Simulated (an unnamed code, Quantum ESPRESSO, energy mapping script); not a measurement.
# VOF2 monolayer: energy mapping under PBE+U (3.52 eV), QE, GBRV, part 2 of 2

Wanted: the magnetic order of VOF2 monolayer, its couplings and an estimate of its ordering temperature, by PBE+U (3.52 eV), QE, GBRV.

PBE with U = 3.52 eV on V d, ortho-atomic projectors; plane waves, U on orthogonalised atomic orbitals unless named otherwise, collinear spin, no spin–orbit coupling.

So far. Step 3 (Parallel start in cell A (8 atoms)): The run ends ferromagnetic.

## 4. Compensated +− start in cell A (8 atoms)

Level of this step: PBE with U = 3.52 eV on V d, ortho-atomic projectors, GBRV potentials (Quantum ESPRESSO).

This order reverses 2 of the 2 neighbours at 3.10 Å and 0 of the 2 neighbours at 3.63 Å, counted for an average magnetic atom.

The input, pw.in:

```
&control
  calculation = 'scf'
  prefix = 'pw'
  outdir = './tmp/'
  pseudo_dir = './pseudo/'
  verbosity = 'low'
/
&system
  ibrav = 0
  nat = 8
  ntyp = 4
  ecutwfc = 45
  ecutrho = 360
  nbnd = 46
  occupations = 'smearing'
  smearing = 'fd'
  degauss = 0.00367493
  nspin = 2
  starting_magnetization(1) = 0.1538
  starting_magnetization(2) = -0.1538
/
&electrons
  conv_thr = 2.0e-08
  electron_maxstep = 120
  mixing_beta = 0.3
  mixing_mode = 'plain'
/
ATOMIC_SPECIES
  V1 50.9415 V.upf
  V2 50.9415 V.upf
  O 15.9990 O.upf
  F 18.9984 F.upf
CELL_PARAMETERS angstrom
  6.20576600 0.00000000 0.00000000
  0.00000000 3.63321200 0.00000000
  0.00000000 0.00000000 17.50976300
ATOMIC_POSITIONS crystal
  V1 0.25993900 0.50000000 0.50000000
  V2 0.75993900 0.50000000 0.50000000
  O 0.25993900 0.00000000 0.50000000
  O 0.75993900 0.00000000 0.50000000
  F 0.00993900 0.50000000 0.57166800
  F 0.50993900 0.50000000 0.57166800
  F 0.00993900 0.50000000 0.42833200
  F 0.50993900 0.50000000 0.42833200
K_POINTS automatic
  4 7 1 0 0 0
HUBBARD {ortho-atomic}
U V1-3d 3.52
U V2-3d 3.52
```

Command:

```bash
$ OMP_NUM_THREADS=1 mpirun -n 4 pw.x -nk 4 -in pw.in > pw.out
```

What it wrote:

```text
[banner, memory and clock lines left out]
Program PWSCF v.7.5 starts
[...]
unit-cell volume          =    2664.1766 (a.u.)^3
     number of atoms/cell      =            8
[...]
number of electrons       =        66.00
     number of Kohn-Sham states=           46
     kinetic-energy cutoff     =      45.0000  Ry
     charge density cutoff     =     360.0000  Ry
     scf convergence threshold =      2.0E-08
[...]
Exchange-correlation=  SLA  PW   PBX  PBC
[...]
Hubbard projectors: ortho-atomic
     Hubbard parameters of DFT+U (Dudarev formulation) in eV:
[...]
atomic species   magnetization
[...]
4 Sym. Ops. (no inversion) found
[...]
number of k points=    12  Fermi-Dirac smearing, width (Ry)=  0.0037
[...]
Number of occupied Hubbard levels =    6.0000
     Atomic wfc used for Hubbard projectors are orthogonalized
[...]
iteration #  1     ecut=    45.00 Ry     beta= 0.30
[...]
Number of occupied Hubbard levels =    4.1330
[...]
total energy              =    -548.59954014 Ry
     estimated scf accuracy    <       3.09605659 Ry
     total magnetization       =    -0.00 Bohr mag/cell
     absolute magnetization    =     2.66 Bohr mag/cell
     iteration #  2     ecut=    45.00 Ry     beta= 0.30
[...]
total energy              =    -548.98467808 Ry
     estimated scf accuracy    <       1.69268342 Ry
     total magnetization       =     0.00 Bohr mag/cell
     absolute magnetization    =     4.77 Bohr mag/cell
     iteration #  3     ecut=    45.00 Ry     beta= 0.30
[...]
total energy              =    -549.25327139 Ry
     estimated scf accuracy    <       0.34522071 Ry
     total magnetization       =    -0.00 Bohr mag/cell
     absolute magnetization    =     2.92 Bohr mag/cell
[...]
total energy              =    -549.29937012 Ry
[...]
iteration # 22     ecut=    45.00 Ry     beta= 0.30
[...]
total energy              =    -549.29937015 Ry
     estimated scf accuracy    <       0.00000002 Ry
     total magnetization       =     0.00 Bohr mag/cell
     absolute magnetization    =     3.66 Bohr mag/cell
     iteration # 23     ecut=    45.00 Ry     beta= 0.30
[...]
Magnetic moment per site  (integrated on atomic sphere of radius R)
     atom   1 (R=0.121)  charge=  9.1676  magn=  1.0376
     atom   2 (R=0.121)  charge=  9.1676  magn= -1.0376
[...]
eigenvalues:
[...]
eigenvectors (columns):
[...]
occupation matrix ns (before diag.):
[...]
------------------------ ATOM    2 ------------------------
     Tr[ns(  2)] (up, down, total) =   0.82760  2.26432  3.09192
     Atomic magnetic moment for atom   2 =  -1.43672
     SPIN  1
     eigenvalues:
[...]
eigenvectors (columns):
[...]
occupation matrix ns (before diag.):
[...]
SPIN  2
     eigenvalues:
[...]
eigenvectors (columns):
[...]
occupation matrix ns (before diag.):
[...]
-0.025  0.000  0.000  0.338 -0.000
       0.000  0.000  0.000 -0.000  0.606
     Number of occupied Hubbard levels =    6.1839
 ------ SPIN UP ------------
          k = 0.0000 0.0000 0.0000 ( 13641 PWs)   bands (ev):
   -70.3439 -68.8523 -44.2733 -44.2180 -43.9253 -42.9739 -42.7177 -42.3267
   -27.2565 -26.8627 -26.8346 -26.6965 -21.9510 -21.4143  -9.9248  -9.8896
    -9.6555  -9.1563  -9.0785  -8.4604  -8.3774  -8.3387  -8.1938  -8.0314
[...]
-0.4016  -0.3773   2.0695   2.4690   2.8787   4.0781
          k = 0.0000 0.2440 0.0000 ( 13607 PWs)   bands (ev):
[...]
-0.3751   0.2379   2.3973   2.6879   3.1525   4.2948
          k = 0.0000 0.4880 0.0000 ( 13581 PWs)   bands (ev):
[...]
0.3029   1.3428   3.2126   3.3346   3.9338   4.9359
[...]
k =-0.5000 0.0000 0.0000 ( 13526 PWs)   bands (ev):
[...]
k =-0.5000 0.2440 0.0000 ( 13558 PWs)   bands (ev):
[...]
k =-0.5000 0.4880 0.0000 ( 13568 PWs)   bands (ev):
[...]
------ SPIN DOWN ----------
[...]
k = 0.2500 0.4880 0.0000 ( 13578 PWs)   bands (ev):
[...]
k = 0.2500 0.7320 0.0000 ( 13572 PWs)   bands (ev):
[...]
k =-0.5000 0.4880 0.0000 ( 13568 PWs)   bands (ev):
[...]
0.5590   1.2506   4.0314   4.0547   4.3019   4.3109
          k =-0.5000 0.7320 0.0000 ( 13544 PWs)   bands (ev):
[...]
-8.8808  -8.4737  -7.6820  -7.6664  -6.5922  -6.3916  -6.3458  -6.2951
    -3.8561  -2.5156  -2.3225  -1.4737  -1.4677  -0.6243  -0.2235  -0.0056
     1.1763   1.8590   5.1318   5.1417   5.3618   5.3844
     the Fermi energy is    -3.9637 ev
!    total energy              =    -549.29937015 Ry
     estimated scf accuracy    <          2.2E-09 Ry
     smearing contrib. (-TS)   =      -0.00542749 Ry
     internal energy E=F+TS    =    -549.29394266 Ry
     The total energy is F=E-TS. E is the sum of the following terms:
     one-electron contribution =   -2796.65622404 Ry
     hartree contribution      =    1402.85844376 Ry
     xc contribution           =     -90.82670430 Ry
     ewald contribution        =     934.88249093 Ry
     Hubbard energy            =       0.44805100 Ry
     total magnetization       =     0.00 Bohr mag/cell
     absolute magnetization    =     3.66 Bohr mag/cell
     convergence has been achieved in  23 iterations
```

Spin moment in the sphere by atom:

| atom | spin moment in the sphere (μB) |
| --- | --- |
| V1 | 1.04 |
| V2 | -1.04 |
| O3 | -0.32 |
| O4 | 0.32 |
| F5 | 0.00 |
| F6 | 0.00 |
| F7 | 0.00 |
| F8 | 0.00 |

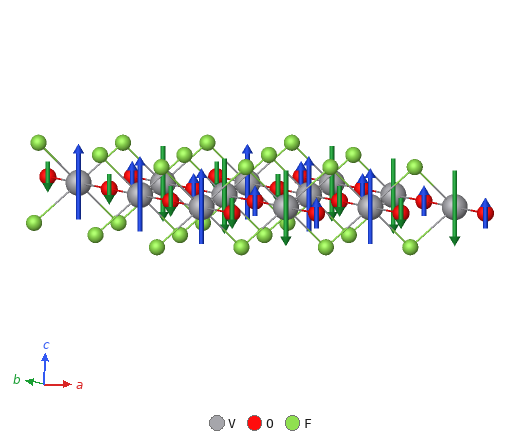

Spin moment in the sphere as arrows, the longest 1.04 μB. Up and down stand for the sign. Arrows give size and sign along the axis of quantisation, drawn up and down the page. Each arrow also spans its atom, so small moments look longer than they are. The two directions have two colours. 2×3×1 cells are drawn. Some periodic images of atoms are drawn too.

The run ends antiferromagnetic, 669.83 meV a magnetic atom above the parallel order of its cell, a difference that unlike orbital or electronic states can set, not exchange alone (energies taken at zero occupation width, not the printed F).

## 5. Order 3: parallel, cell B of 8 atoms

The parallel order again, as the reference for this cell.

This run holds the same structure in another cell (a 6.206 → 4.778 Å, b 3.633 → 7.266 Å, γ 90.0 → 40.5°).

The input, pw.in:

```
&control
  calculation = 'scf'
  prefix = 'pw'
  outdir = './tmp/'
  pseudo_dir = './pseudo/'
  verbosity = 'low'
/
&system
  ibrav = 0
  nat = 8
  ntyp = 3
  ecutwfc = 45
  ecutrho = 360
  nbnd = 48
  occupations = 'smearing'
  smearing = 'fd'
  degauss = 0.00367493
  nspin = 2
  starting_magnetization(1) = 0.1538
/
&electrons
  conv_thr = 2.0e-08
  electron_maxstep = 120
  mixing_beta = 0.3
  mixing_mode = 'plain'
/
ATOMIC_SPECIES
  V 50.9415 V.upf
  O 15.9990 O.upf
  F 18.9984 F.upf
CELL_PARAMETERS angstrom
  3.10288300 3.63321200 0.00000000
  0.00000000 7.26642400 0.00000000
  0.00000000 0.00000000 17.50976300
ATOMIC_POSITIONS crystal
  V 0.51987800 0.99006100 0.50000000
  V 0.51987800 0.49006100 0.50000000
  O 0.51987800 0.74006100 0.50000000
  O 0.51987800 0.24006100 0.50000000
  F 0.01987800 0.24006100 0.57166800
  F 0.01987800 0.74006100 0.57166800
  F 0.01987800 0.24006100 0.42833200
  F 0.01987800 0.74006100 0.42833200
K_POINTS automatic
  10 5 1 0 0 0
HUBBARD {ortho-atomic}
U V-3d 3.52
```

What it wrote:

```text
[banner, memory and clock lines left out]
Program PWSCF v.7.5 starts
[...]
unit-cell volume          =    2664.1766 (a.u.)^3
     number of atoms/cell      =            8
[...]
number of electrons       =        66.00
     number of Kohn-Sham states=           48
     kinetic-energy cutoff     =      45.0000  Ry
     charge density cutoff     =     360.0000  Ry
[...]
The total energy is F=E-TS. E is the sum of the following terms:
     one-electron contribution =   -2795.93484434 Ry
     hartree contribution      =    1402.05879646 Ry
     xc contribution           =     -90.79916382 Ry
     ewald contribution        =     934.88249093 Ry
     Hubbard energy            =       0.39751221 Ry
     total magnetization       =     2.00 Bohr mag/cell
     absolute magnetization    =     2.76 Bohr mag/cell
     convergence has been achieved in  17 iterations
[key lines of the parts left out:]
!    total energy              =    -549.39520857 Ry
the Fermi energy is    -4.7003 ev
```

The run ends ferromagnetic. For each magnetic atom its energy differs from the parallel run of the first cell by -0.61 meV, an error that one common reference would have brought in.

## 6. Order 4: compensated +−, cell B of 8 atoms

This order reverses 2 of the 2 neighbours at 3.10 Å and 2 of the 2 neighbours at 3.63 Å, counted for an average magnetic atom.

Changes to pw.in since step 5:

```diff
@@ -10,6 +10,6 @@
   nat = 8
-  ntyp = 3
+  ntyp = 4
   ecutwfc = 45
   ecutrho = 360
-  nbnd = 48
+  nbnd = 46
   occupations = 'smearing'
@@ -19,2 +19,3 @@
   starting_magnetization(1) = 0.1538
+  starting_magnetization(2) = -0.1538
 /
@@ -27,3 +28,4 @@
 ATOMIC_SPECIES
-  V 50.9415 V.upf
+  V1 50.9415 V.upf
+  V2 50.9415 V.upf
   O 15.9990 O.upf
@@ -35,4 +37,4 @@
 ATOMIC_POSITIONS crystal
-  V 0.51987800 0.99006100 0.50000000
-  V 0.51987800 0.49006100 0.50000000
+  V1 0.51987800 0.99006100 0.50000000
+  V2 0.51987800 0.49006100 0.50000000
   O 0.51987800 0.74006100 0.50000000
@@ -46,2 +48,3 @@
 HUBBARD {ortho-atomic}
-U V-3d 3.52
+U V1-3d 3.52
+U V2-3d 3.52
```

What it wrote:

```text
[banner, memory and clock lines left out]
Program PWSCF v.7.5 starts
[...]
unit-cell volume          =    2664.1766 (a.u.)^3
     number of atoms/cell      =            8
[...]
number of electrons       =        66.00
     number of Kohn-Sham states=           46
     kinetic-energy cutoff     =      45.0000  Ry
     charge density cutoff     =     360.0000  Ry
[...]
The total energy is F=E-TS. E is the sum of the following terms:
     one-electron contribution =   -2795.90575741 Ry
     hartree contribution      =    1402.02574440 Ry
     xc contribution           =     -90.79398264 Ry
     ewald contribution        =     934.88249093 Ry
     Hubbard energy            =       0.39757201 Ry
     total magnetization       =     0.00 Bohr mag/cell
     absolute magnetization    =     2.44 Bohr mag/cell
     convergence has been achieved in  14 iterations
[key lines of the parts left out:]
!    total energy              =    -549.39393271 Ry
the Fermi energy is    -4.5544 ev
```

The run ends antiferromagnetic, 8.68 meV a magnetic atom above the parallel order of its cell, a difference that unlike orbital or electronic states can set, not exchange alone.

## 7. Order 5: parallel, cell C of 8 atoms

The parallel order again, as the reference for this cell.

This run holds the same structure in another cell (a 4.778 → 3.103 Å, γ 40.5 → 90.0°).

The input, pw.in:

```
&control
  calculation = 'scf'
  prefix = 'pw'
  outdir = './tmp/'
  pseudo_dir = './pseudo/'
  verbosity = 'low'
/
&system
  ibrav = 0
  nat = 8
  ntyp = 3
  ecutwfc = 45
  ecutrho = 360
  nbnd = 48
  occupations = 'smearing'
  smearing = 'fd'
  degauss = 0.00367493
  nspin = 2
  starting_magnetization(1) = 0.1538
/
&electrons
  conv_thr = 2.0e-08
  electron_maxstep = 120
  mixing_beta = 0.3
  mixing_mode = 'plain'
/
ATOMIC_SPECIES
  V 50.9415 V.upf
  O 15.9990 O.upf
  F 18.9984 F.upf
CELL_PARAMETERS angstrom
  3.10288300 0.00000000 0.00000000
  0.00000000 7.26642400 0.00000000
  0.00000000 0.00000000 17.50976300
ATOMIC_POSITIONS crystal
  V 0.51987800 0.25000000 0.50000000
  V 0.51987800 0.75000000 0.50000000
  O 0.51987800 0.00000000 0.50000000
  O 0.51987800 0.50000000 0.50000000
  F 0.01987800 0.25000000 0.57166800
  F 0.01987800 0.75000000 0.57166800
  F 0.01987800 0.25000000 0.42833200
  F 0.01987800 0.75000000 0.42833200
K_POINTS automatic
  8 4 1 0 0 0
HUBBARD {ortho-atomic}
U V-3d 3.52
```

What it wrote:

```text
[banner, memory and clock lines left out]
Program PWSCF v.7.5 starts
[...]
unit-cell volume          =    2664.1766 (a.u.)^3
     number of atoms/cell      =            8
[...]
number of electrons       =        66.00
     number of Kohn-Sham states=           48
     kinetic-energy cutoff     =      45.0000  Ry
     charge density cutoff     =     360.0000  Ry
[...]
The total energy is F=E-TS. E is the sum of the following terms:
     one-electron contribution =   -2795.93499064 Ry
     hartree contribution      =    1402.05882384 Ry
     xc contribution           =     -90.79902455 Ry
     ewald contribution        =     934.88249093 Ry
     Hubbard energy            =       0.39752165 Ry
     total magnetization       =     2.00 Bohr mag/cell
     absolute magnetization    =     2.76 Bohr mag/cell
     convergence has been achieved in  17 iterations
[key lines of the parts left out:]
!    total energy              =    -549.39517880 Ry
the Fermi energy is    -4.6993 ev
```

The run ends ferromagnetic. For each magnetic atom its energy differs from the parallel run of the first cell by -0.40 meV, an error that one common reference would have brought in.

## 8. Compensated +− start in cell C (8 atoms)

This order reverses 0 of the 2 neighbours at 3.10 Å and 2 of the 2 neighbours at 3.63 Å, counted for an average magnetic atom.

Changes to pw.in since step 7:

```diff
@@ -10,6 +10,6 @@
   nat = 8
-  ntyp = 3
+  ntyp = 4
   ecutwfc = 45
   ecutrho = 360
-  nbnd = 48
+  nbnd = 46
   occupations = 'smearing'
@@ -19,2 +19,3 @@
   starting_magnetization(1) = 0.1538
+  starting_magnetization(2) = -0.1538
 /
@@ -27,3 +28,4 @@
 ATOMIC_SPECIES
-  V 50.9415 V.upf
+  V1 50.9415 V.upf
+  V2 50.9415 V.upf
   O 15.9990 O.upf
@@ -35,4 +37,4 @@
 ATOMIC_POSITIONS crystal
-  V 0.51987800 0.25000000 0.50000000
-  V 0.51987800 0.75000000 0.50000000
+  V1 0.51987800 0.25000000 0.50000000
+  V2 0.51987800 0.75000000 0.50000000
   O 0.51987800 0.00000000 0.50000000
@@ -46,2 +48,3 @@
 HUBBARD {ortho-atomic}
-U V-3d 3.52
+U V1-3d 3.52
+U V2-3d 3.52
```

What it wrote:

```text
[banner, memory and clock lines left out]
Program PWSCF v.7.5 starts
[...]
unit-cell volume          =    2664.1766 (a.u.)^3
     number of atoms/cell      =            8
[...]
number of electrons       =        66.00
     number of Kohn-Sham states=           46
     kinetic-energy cutoff     =      45.0000  Ry
     charge density cutoff     =     360.0000  Ry
[...]
The total energy is F=E-TS. E is the sum of the following terms:
     one-electron contribution =   -2795.91842846 Ry
     hartree contribution      =    1402.03743176 Ry
     xc contribution           =     -90.79390447 Ry
     ewald contribution        =     934.88249093 Ry
     Hubbard energy            =       0.39757372 Ry
     total magnetization       =    -0.00 Bohr mag/cell
     absolute magnetization    =     2.45 Bohr mag/cell
     convergence has been achieved in  14 iterations
[key lines of the parts left out:]
!    total energy              =    -549.39483653 Ry
the Fermi energy is    -4.5409 ev
```

The run ends antiferromagnetic, 2.33 meV a magnetic atom above the parallel order of its cell, a difference that unlike orbital or electronic states can set, not exchange alone.

## 9. Order 7: parallel, cell D of 12 atoms

A new cell needs its own zero of energy.

The input, pw.in:

```
&control
  calculation = 'scf'
  prefix = 'pw'
  outdir = './tmp/'
  pseudo_dir = './pseudo/'
  verbosity = 'low'
/
&system
  ibrav = 0
  nat = 12
  ntyp = 3
  ecutwfc = 45
  ecutrho = 360
  nbnd = 70
  occupations = 'smearing'
  smearing = 'fd'
  degauss = 0.00367493
  nspin = 2
  starting_magnetization(1) = 0.1538
/
&electrons
  conv_thr = 3.0e-08
  electron_maxstep = 120
  mixing_beta = 0.3
  mixing_mode = 'plain'
/
ATOMIC_SPECIES
  V 50.9415 V.upf
  O 15.9990 O.upf
  F 18.9984 F.upf
CELL_PARAMETERS angstrom
  3.10288300 3.63321200 0.00000000
  0.00000000 10.89963600 0.00000000
  0.00000000 0.00000000 17.50976300
ATOMIC_POSITIONS crystal
  V 0.51987800 0.99337400 0.50000000
  V 0.51987800 0.32670733 0.50000000
  V 0.51987800 0.66004067 0.50000000
  O 0.51987800 0.82670733 0.50000000
  O 0.51987800 0.16004067 0.50000000
  O 0.51987800 0.49337400 0.50000000
  F 0.01987800 0.16004067 0.57166800
  F 0.01987800 0.49337400 0.57166800
  F 0.01987800 0.82670733 0.57166800
  F 0.01987800 0.16004067 0.42833200
  F 0.01987800 0.49337400 0.42833200
  F 0.01987800 0.82670733 0.42833200
K_POINTS automatic
  8 4 1 0 0 0
HUBBARD {ortho-atomic}
U V-3d 3.52
```

What it wrote:

```text
Program PWSCF v.7.5 starts
[...]
unit-cell volume          =    3996.2649 (a.u.)^3
     number of atoms/cell      =           12
[...]
number of electrons       =        99.00
     number of Kohn-Sham states=           70
     kinetic-energy cutoff     =      45.0000  Ry
     charge density cutoff     =     360.0000  Ry
     scf convergence threshold =      3.0E-08
[...]
Exchange-correlation=  SLA  PW   PBX  PBC
[...]
total energy              =    -824.09281874 Ry
     estimated scf accuracy    <       0.00000095 Ry
     total magnetization       =     3.00 Bohr mag/cell
     absolute magnetization    =     4.15 Bohr mag/cell
     iteration # 18     ecut=    45.00 Ry     beta= 0.30
[...]
total energy              =    -824.09281913 Ry
     estimated scf accuracy    <       0.00000031 Ry
     total magnetization       =     3.00 Bohr mag/cell
     absolute magnetization    =     4.15 Bohr mag/cell
     iteration # 19     ecut=    45.00 Ry     beta= 0.30
```

The run was stopped unfinished when the time set aside for it ran out, so what it printed is not taken as a result.

## 10. From energies to couplings

Each energy difference is a sum of couplings weighted by the pairs that the order reverses. A few near shells are fitted to the differences by least squares. Energies are those extrapolated to zero occupation width, not the free energies F.

The orders side by side; each is measured from the parallel order in the same cell and on the same mesh:

| order | atoms | energy (meV a magnetic atom) | moments (μB) | moments kept as typed | opposed neighbours at 3.10, 3.63 Å |
| --- | --- | --- | --- | --- | --- |
| parallel in cell A | 8 | 0.00 | 0.86 | yes | 0, 0 |
| compensated +− in cell A | 8 | 669.83 | 1.04 | yes | 2, 0 |
| parallel in cell B | 8 | 0.00 | 0.86 | yes | 0, 0 |
| compensated +− in cell B | 8 | 8.68 | 0.84 | yes | 2, 2 |
| parallel in cell C | 8 | 0.00 | 0.86 | yes | 0, 0 |
| compensated +− in cell C | 8 | 2.33 | 0.85 | yes | 0, 2 |

The Heisenberg fit (each pair counts twice, positive J is ferromagnetic):

| pair | distance (Å) | neighbours | J (meV) |
| --- | --- | --- | --- |
| V–V | 3.10 | 2 | 112 |
| V–V | 3.63 | 2 | -54.7 |

## 11. Results

| Property | Result |
| --- | --- |
| couplings | not to be trusted |

In words: The warning signs here (some orders are gapless and others have a gap; open shells started apart) can come from unlike orbital states, and these open shells were not started from one set of occupation matrices, so the fitted couplings are not taken as the crystal's.

1 further run of the session is left out of this account and of its counts and ranges: runs hit by known faults of a program or its files, repeats, responses too ill-conditioned to give a U, cells squeezed past sense, harmless faults, or fits whose shells could not be counted again from the structure.

[Logs and program files are shortened in this print: banners, set-up blocks, solver, clock and traceback lines can be left out without a mark of their own.]

[Logs are printed without paths, hosts, clocks, repeated set-up lines and the standing remarks that a program may print on its own settings, such as how far it seeks lower states.]

[Hosts, paths, dates, database ids (printed as entryN), source tags and the programs' standing remarks are cut or masked in the printed files.]

[Where a cell is said to come from a database of computed structures, the database is the Materials Project.]
